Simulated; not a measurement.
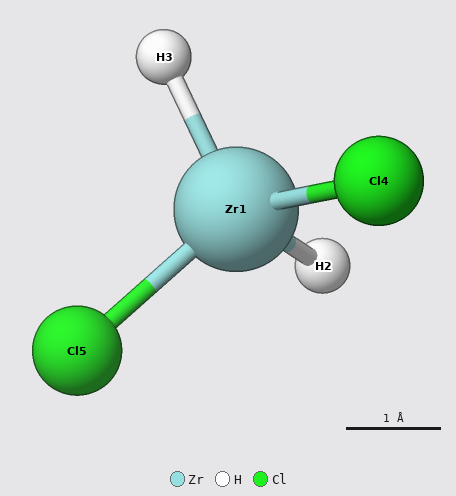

Figure 1. The starting structure (ball-and-stick view, seen at a tilt; atoms are numbered from 1 in the order of the input). Sticks mark near contacts. Bond lengths as drawn: Cl–Zr 2.32 Å and H–Zr 1.85 Å.

Molecular dynamics, with input and output: ZrH₂Cl₂

The run: molecular dynamics of ZrH₂Cl₂. Method and program: RKS PBE-d4/def2-SVP.

The geometry comes from this level: PBE-D4/def2-TZVP. Figures and captions count atoms from 1; the log counts them from 0 in places.

### Input
```yaml
crystal:
  periodic: [false, false, false]
  atoms:
    - {symbol: Zr, position_ang: [0.061681, 0.000116, 0.042559]}
    - {symbol: H, position_ang: [0.069466, -0.016079, 1.888262]}
    - {symbol: H, position_ang: [1.789993, 0.019491, -0.605137]}
    - {symbol: Cl, position_ang: [-0.976119, 1.963002, -0.645546]}
    - {symbol: Cl, position_ang: [-0.945012, -1.966531, -0.680139]}
basis:
  gaussian: {orbitals: def2-SVP}
hamiltonian: {xc: {name: PBE}, dispersion: d4}
md: {timestep: 1 fs, n_steps: 15, ensemble: nve, temperature: 300, initial_velocities: maxwell_boltzmann, seed: 268}
scf: {omitted_lower_state_checks: [starts]}
```

Run on 4 threads of Arm Neoverse V2, 23 GiB of memory available, shared host.

Command:
```bash
dft run in.yaml --threads 4 --pin off --events-out ev --progress --plain --max-ram 3916MiB
```

### Log
```
Functional definition: PBE
  name "PBE"
  cite "Perdew, Burke & Ernzerhof, Phys. Rev. Lett. 77, 3865 (1996) doi:10.1103/PhysRevLett.77.3865"
  parent pbe
  parameter kappa = 0.804
  parameter beta = 0.06672455060314922
  exchange = pbe_x(kappa = kappa, mu = beta*pi^2/3)
  correlation = pbe_c(beta = beta)
these checks for a lower state are left out or cut short: starts
784 factors; their error is unknown
mean field evaluation 1: about -26342.4305 eV, gradient 1.7e1 eV
mean field evaluation 2: about -26342.8004 eV, gradient 1.3e1 eV
mean field evaluation 4: about -26343.5422 eV, gradient 5.0e-1 eV
mean field evaluation 8: about -26343.5087 eV, gradient 1.3e-1 eV
mean field -26343.50871132 eV, -968.1060888695 hartree, gradient 5.5e-5 eV, S^2 0.000000; 0 other end points of the search recorded, 0 dependent functions left out
the calculation of the forces begins
reference -26343.50878444 eV, -968.1060915567 hartree; 24, 24 occupied and 53, 53 virtual orbitals, 784 factors
md step     0: t =     0.00 fs  T =   300.0 K  F+E_penalty+E_count = -26343.63570611 eV  E_kin = 0.116334 eV  conserved = -26343.51937211 eV  (22 SCF iters)
these checks for a lower state are left out or cut short: starts, cluster_reference, orbital_swaps, neighbouring_geometries, increment
784 factors; their error is unknown
mean field evaluation 16: about -26343.5389 eV, gradient 1.3e0 eV
mean field -26343.50588654 eV, -968.1059850609 hartree, gradient 2.4e-5 eV, S^2 0.000000; 0 other end points of the search recorded, 0 dependent functions left out
[... from here on the field's lines of each further geometry are left out, up to the last ...]
md step     1: t =     1.00 fs  T =   292.6 K  F+E_penalty+E_count = -26343.63276311 eV  E_kin = 0.113483 eV  conserved = -26343.51927976 eV  (30 SCF iters, 5 dispersion substeps)
md step     2: t =     2.00 fs  T =   273.1 K  F+E_penalty+E_count = -26343.62497656 eV  E_kin = 0.105885 eV  conserved = -26343.51909164 eV  (30 SCF iters, 5 dispersion substeps)
md step     3: t =     3.00 fs  T =   248.4 K  F+E_penalty+E_count = -26343.61519657 eV  E_kin = 0.096314 eV  conserved = -26343.51888303 eV  (30 SCF iters, 5 dispersion substeps)
md step     4: t =     4.00 fs  T =   226.8 K  F+E_penalty+E_count = -26343.60665439 eV  E_kin = 0.087933 eV  conserved = -26343.51872090 eV  (31 SCF iters, 5 dispersion substeps)
md step     5: t =     5.00 fs  T =   214.7 K  F+E_penalty+E_count = -26343.60188776 eV  E_kin = 0.083238 eV  conserved = -26343.51865002 eV  (31 SCF iters, 5 dispersion substeps)
md step     6: t =     6.00 fs  T =   214.9 K  F+E_penalty+E_count = -26343.60201635 eV  E_kin = 0.083331 eV  conserved = -26343.51868514 eV  (31 SCF iters, 5 dispersion substeps)
md step     7: t =     7.00 fs  T =   226.1 K  F+E_penalty+E_count = -26343.60649366 eV  E_kin = 0.087681 eV  conserved = -26343.51881236 eV  (31 SCF iters, 5 dispersion substeps)
md step     8: t =     8.00 fs  T =   243.3 K  F+E_penalty+E_count = -26343.61332557 eV  E_kin = 0.094331 eV  conserved = -26343.51899435 eV  (31 SCF iters, 5 dispersion substeps)
md step     9: t =     9.00 fs  T =   259.1 K  F+E_penalty+E_count = -26343.61966746 eV  E_kin = 0.100489 eV  conserved = -26343.51917886 eV  (30 SCF iters, 5 dispersion substeps)
md step    10: t =    10.00 fs  T =   266.6 K  F+E_penalty+E_count = -26343.62267395 eV  E_kin = 0.103368 eV  conserved = -26343.51930589 eV  (30 SCF iters, 5 dispersion substeps)
md step    11: t =    11.00 fs  T =   260.8 K  F+E_penalty+E_count = -26343.62046256 eV  E_kin = 0.101144 eV  conserved = -26343.51931871 eV  (30 SCF iters, 5 dispersion substeps)
md step    12: t =    12.00 fs  T =   241.8 K  F+E_penalty+E_count = -26343.61297407 eV  E_kin = 0.093784 eV  conserved = -26343.51919022 eV  (30 SCF iters, 5 dispersion substeps)
md step    13: t =    13.00 fs  T =   215.1 K  F+E_penalty+E_count = -26343.60234515 eV  E_kin = 0.083394 eV  conserved = -26343.51895127 eV  (30 SCF iters, 5 dispersion substeps)
md step    14: t =    14.00 fs  T =   190.0 K  F+E_penalty+E_count = -26343.59236914 eV  E_kin = 0.073669 eV  conserved = -26343.51870006 eV  (12 SCF iters, 5 dispersion substeps)
the calculation of the forces begins
reference -26343.45825691 eV, -968.1042347042 hartree; 24, 24 occupied and 53, 53 virtual orbitals, 784 factors
these checks for a lower state are left out or cut short: starts
784 factors; their error is unknown
mean field -26343.45818391 eV, -968.1042320215 hartree, gradient 2.6e-5 eV, S^2 0.000000; 0 other end points of the search recorded, 0 dependent functions left out
the calculation of the forces begins
reference -26343.45825691 eV, -968.1042347042 hartree; 24, 24 occupied and 53, 53 virtual orbitals, 784 factors
md step    15: t =    15.00 fs  T =   176.3 K  F+E_penalty+E_count = -26343.58694881 eV  E_kin = 0.068384 eV  conserved = -26343.51856526 eV  (12 SCF iters, 5 dispersion substeps)
```

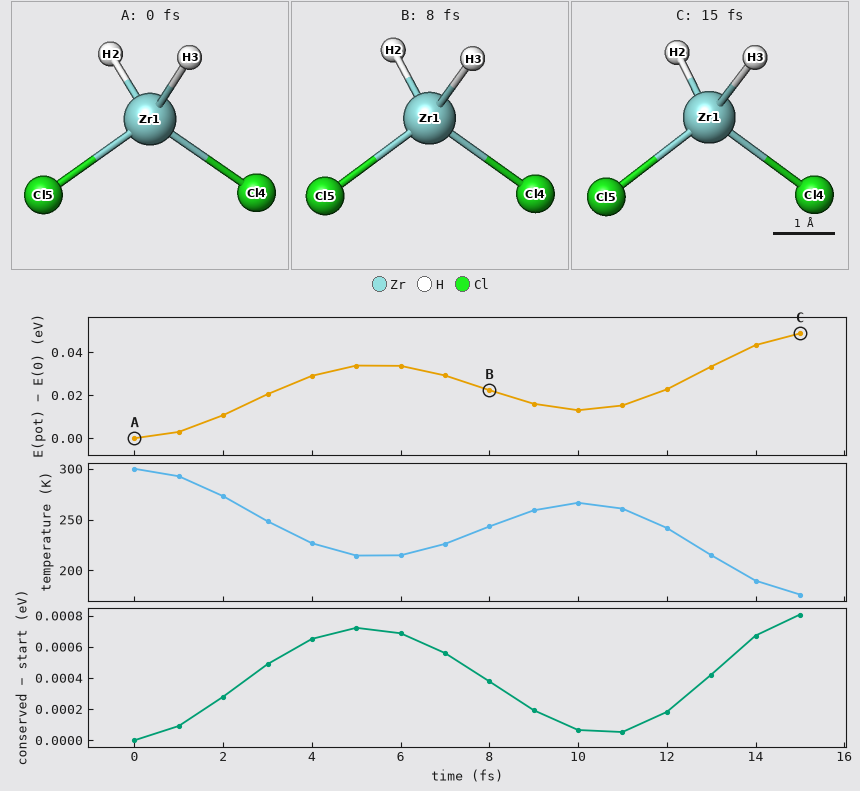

Figure 2. Frames of the molecular dynamics (ball-and-stick, seen at a tilt) above the curves, on which the letters mark them. The trajectory kept here has 16 frames over 15 fs. The temperature starts at 300 K, ranges from 176 to 300 K and averages 232 K over the second half. The potential energy ends 0.049 eV above its first value. The conserved quantity stays within 0.00081 eV. After an unweighted best fit of the last frame on the first, the root-mean-square displacement is 0.06 Å.

```
Total energy: -26343.58702181 eV, -968.1089667270 hartree
Atom 0 at     0.082460    -0.006896     0.060836 Å, force     0.314576     0.636891    -0.955813 eV/Å
Atom 1 at     0.134630     0.079918     1.842033 Å, force    -0.001666    -0.065231     0.776621 eV/Å
Atom 2 at     1.815091     0.100985    -0.660024 Å, force    -0.264809    -0.095810     0.135631 eV/Å
Atom 3 at    -1.006138     1.923842    -0.669314 Å, force     0.070991    -0.103137     0.081546 eV/Å
Atom 4 at    -0.971028    -1.914373    -0.700527 Å, force    -0.119091    -0.372713    -0.037984 eV/Å
Dipole moment:     0.021101    -0.069792     0.081154 e Å
Checks for a lower state left out: starts
```

### Trajectory as extended XYZ (Å, eV, eV/Å), 16 frames, from step=0 to step=15
```
5
Properties=species:S:1:pos:R:3:forces:R:3 step=0 time_fs=0.0 energy=-26343.63571 temperature=300.0
Zr    0.0617    0.0001    0.0426    0.0157   0.0000   0.0108
H     0.0695   -0.0161    1.8883    0.0063  -0.0001   0.0194
H     1.7900    0.0195   -0.6051    0.0204   0.0002  -0.0010
Cl   -0.9761    1.9630   -0.6455   -0.0216   0.0531  -0.0141
Cl   -0.9450   -1.9665   -0.6801   -0.0208  -0.0532  -0.0151
5
Properties=species:S:1:pos:R:3:forces:R:3 step=1 time_fs=1.0 energy=-26343.63276 temperature=292.6
Zr    0.0632   -0.0006    0.0434   -0.0836   0.0634   0.2731
H     0.0737   -0.0064    1.9111    0.0072  -0.0089  -0.1986
H     1.7808    0.0273   -0.6048    0.1137  -0.0065  -0.0393
Cl   -0.9782    1.9605   -0.6472   -0.0102   0.0332  -0.0116
Cl   -0.9466   -1.9627   -0.6814   -0.0270  -0.0811  -0.0236
5
Properties=species:S:1:pos:R:3:forces:R:3 step=2 time_fs=2.0 energy=-26343.62498 temperature=273.1
Zr    0.0646   -0.0013    0.0443   -0.1727   0.1272   0.4974
H     0.0780    0.0032    1.9321    0.0073  -0.0195  -0.3831
H     1.7727    0.0350   -0.6049    0.1979  -0.0126  -0.0742
Cl   -0.9802    1.9579   -0.6488    0.0009   0.0135  -0.0084
Cl   -0.9483   -1.9589   -0.6827   -0.0333  -0.1086  -0.0316
5
Properties=species:S:1:pos:R:3:forces:R:3 step=3 time_fs=3.0 energy=-26343.61520 temperature=248.4
Zr    0.0661   -0.0020    0.0453   -0.2407   0.1905   0.6686
H     0.0823    0.0127    1.9494    0.0066  -0.0311  -0.5237
H     1.7664    0.0426   -0.6056    0.2628  -0.0183  -0.1016
Cl   -0.9823    1.9554   -0.6504    0.0113  -0.0055  -0.0043
Cl   -0.9499   -1.9551   -0.6840   -0.0400  -0.1358  -0.0390
5
Properties=species:S:1:pos:R:3:forces:R:3 step=4 time_fs=4.0 energy=-26343.60665 temperature=226.8
Zr    0.0675   -0.0026    0.0463   -0.2788   0.2527   0.7779
H     0.0867    0.0218    1.9617    0.0052  -0.0429  -0.6157
H     1.7627    0.0501   -0.6074    0.2998  -0.0239  -0.1178
Cl   -0.9843    1.9529   -0.6520    0.0210  -0.0233   0.0008
Cl   -0.9516   -1.9513   -0.6853   -0.0471  -0.1625  -0.0453
5
Properties=species:S:1:pos:R:3:forces:R:3 step=5 time_fs=5.0 energy=-26343.60189 temperature=214.7
Zr    0.0689   -0.0032    0.0474   -0.2818   0.3130   0.8211
H     0.0912    0.0305    1.9681    0.0032  -0.0544  -0.6574
H     1.7619    0.0573   -0.6102    0.3039  -0.0301  -0.1203
Cl   -0.9864    1.9503   -0.6536    0.0295  -0.0398   0.0069
Cl   -0.9532   -1.9476   -0.6866   -0.0548  -0.1887  -0.0503
5
Properties=species:S:1:pos:R:3:forces:R:3 step=6 time_fs=6.0 energy=-26343.60202 temperature=214.9
Zr    0.0703   -0.0038    0.0486   -0.2493   0.3707   0.7974
H     0.0957    0.0387    1.9682    0.0008  -0.0647  -0.6485
H     1.7639    0.0642   -0.6143    0.2746  -0.0371  -0.1088
Cl   -0.9884    1.9478   -0.6552    0.0369  -0.0546   0.0139
Cl   -0.9549   -1.9439   -0.6879   -0.0630  -0.2143  -0.0539
5
Properties=species:S:1:pos:R:3:forces:R:3 step=7 time_fs=7.0 energy=-26343.60649 temperature=226.1
Zr    0.0716   -0.0044    0.0498   -0.1861   0.4250   0.7083
H     0.1002    0.0463    1.9622   -0.0017  -0.0733  -0.5892
H     1.7686    0.0708   -0.6193    0.2163  -0.0450  -0.0846
Cl   -0.9904    1.9452   -0.6568    0.0432  -0.0675   0.0216
Cl   -0.9566   -1.9403   -0.6893   -0.0717  -0.2392  -0.0561
5
Properties=species:S:1:pos:R:3:forces:R:3 step=8 time_fs=8.0 energy=-26343.61333 temperature=243.3
Zr    0.0730   -0.0049    0.0512   -0.1008   0.4748   0.5579
H     0.1047    0.0532    1.9504   -0.0041  -0.0796  -0.4801
H     1.7754    0.0769   -0.6252    0.1371  -0.0537  -0.0509
Cl   -0.9925    1.9426   -0.6584    0.0484  -0.0783   0.0299
Cl   -0.9583   -1.9368   -0.6906   -0.0806  -0.2631  -0.0568
5
Properties=species:S:1:pos:R:3:forces:R:3 step=9 time_fs=9.0 energy=-26343.61967 temperature=259.1
Zr    0.0743   -0.0054    0.0526   -0.0044   0.5189   0.3529
H     0.1092    0.0593    1.9341   -0.0060  -0.0833  -0.3235
H     1.7834    0.0825   -0.6315    0.0472  -0.0628  -0.0117
Cl   -0.9945    1.9400   -0.6600    0.0526  -0.0870   0.0385
Cl   -0.9600   -1.9333   -0.6920   -0.0894  -0.2859  -0.0561
5
Properties=species:S:1:pos:R:3:forces:R:3 step=10 time_fs=10.0 energy=-26343.62267 temperature=266.6
Zr    0.0756   -0.0058    0.0540    0.0922   0.5563   0.1044
H     0.1135    0.0647    1.9147   -0.0070  -0.0839  -0.1260
H     1.7920    0.0875   -0.6380   -0.0432  -0.0717   0.0286
Cl   -0.9964    1.9374   -0.6616    0.0560  -0.0936   0.0473
Cl   -0.9618   -1.9300   -0.6934   -0.0979  -0.3072  -0.0543
5
Properties=species:S:1:pos:R:3:forces:R:3 step=11 time_fs=11.0 energy=-26343.62046 temperature=260.8
Zr    0.0769   -0.0061    0.0555    0.1791   0.5861  -0.1704
H     0.1179    0.0692    1.8940   -0.0070  -0.0816   0.0999
H     1.8001    0.0919   -0.6442   -0.1254  -0.0798   0.0662
Cl   -0.9984    1.9347   -0.6632    0.0589  -0.0981   0.0558
Cl   -0.9636   -1.9267   -0.6948   -0.1056  -0.3265  -0.0515
5
Properties=species:S:1:pos:R:3:forces:R:3 step=12 time_fs=12.0 energy=-26343.61297 temperature=241.8
Zr    0.0783   -0.0064    0.0569    0.2488   0.6081  -0.4466
H     0.1221    0.0729    1.8743   -0.0060  -0.0772   0.3332
H     1.8070    0.0954   -0.6497   -0.1924  -0.0866   0.0977
Cl   -1.0004    1.9321   -0.6648    0.0616  -0.1010   0.0638
Cl   -0.9654   -1.9234   -0.6962   -0.1120  -0.3434  -0.0481
5
Properties=species:S:1:pos:R:3:forces:R:3 step=13 time_fs=13.0 energy=-26343.60234 temperature=215.1
Zr    0.0796   -0.0066    0.0583    0.2962   0.6231  -0.6919
H     0.1263    0.0759    1.8579   -0.0043  -0.0719   0.5447
H     1.8121    0.0982   -0.6544   -0.2396  -0.0917   0.1208
Cl   -1.0023    1.9293   -0.6663    0.0644  -0.1025   0.0710
Cl   -0.9672   -1.9203   -0.6976   -0.1167  -0.3571  -0.0445
5
Properties=species:S:1:pos:R:3:forces:R:3 step=14 time_fs=14.0 energy=-26343.59237 temperature=190.0
Zr    0.0810   -0.0068    0.0596    0.3184   0.6323  -0.8715
H     0.1305    0.0782    1.8466   -0.0026  -0.0673   0.7019
H     1.8148    0.1000   -0.6578   -0.2641  -0.0948   0.1337
Cl   -1.0042    1.9266   -0.6678    0.0674  -0.1031   0.0770
Cl   -0.9691   -1.9173   -0.6991   -0.1192  -0.3670  -0.0410
5
Properties=species:S:1:pos:R:3:forces:R:3 step=15 time_fs=15.0 energy=-26343.58695 temperature=176.3
Zr    0.0825   -0.0069    0.0608    0.3146   0.6369  -0.9558
H     0.1346    0.0799    1.8420   -0.0017  -0.0652   0.7766
H     1.8151    0.1010   -0.6600   -0.2648  -0.0958   0.1356
Cl   -1.0061    1.9238   -0.6693    0.0710  -0.1031   0.0815
Cl   -0.9710   -1.9144   -0.7005   -0.1191  -0.3727  -0.0380
```

### Summary

| quantity | value |
| --- | --- |
| outcome | finished |
| mean temperature over the second half | 232 K |
| trajectory | 15 steps, 15 fs |
| ensemble | nve |
| temperature in the input | 300 K |
| time step | 1 fs |
| potential energy (last step) | −26343.5870 eV |
| mean-field energy (last step) | −26343.4583 eV |
| dispersion energy (last step) | −0.1288 eV |
| SCF solution under orbital rotations (last step) | stable |
| largest force (length of the vector) (last step) | 1.191 eV/Å |
| dipole moment (last step) | 0.52 D |
| wall time | 10 s (CPU time 35 s) |
| peak memory | 0.12 GiB |

### Notes

So short a trajectory is not equilibrated.
